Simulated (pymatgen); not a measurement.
# BaF₂: powder lines when the lattice is scaled

BaF₂ (space group P6₃/mmc, No. 194), a = 4.455 Å and c = 6.217 Å (computed by DFT). Kinematic patterns for Cu Kα radiation (1.5418 Å), computed for this cell and for copies with all axes scaled by −2.0 % and −1.0 %.

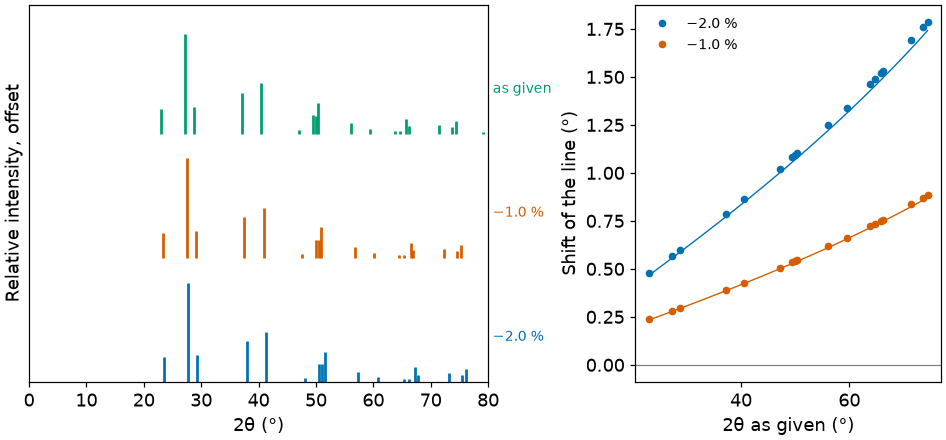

When every axis shrinks by 2.0 %, (100) at 23.05° moves by 0.48° and (114) at 74.43° by 1.79°. Differentiating Bragg's law gives Δ(2θ) = −2 tan θ · Δd/d (the curves on the right), so the same strain shifts lines at high angles most. That's why lattice constants are best taken from them. This is not the usual form of BaF₂, which has the space group Fm3̄m.

Measured cost of the runs behind these results (pymatgen, X-ray powder pattern, BaF2): 3 runs, 1.2 s each, on 1 thread of Arm Neoverse V2, shared host.
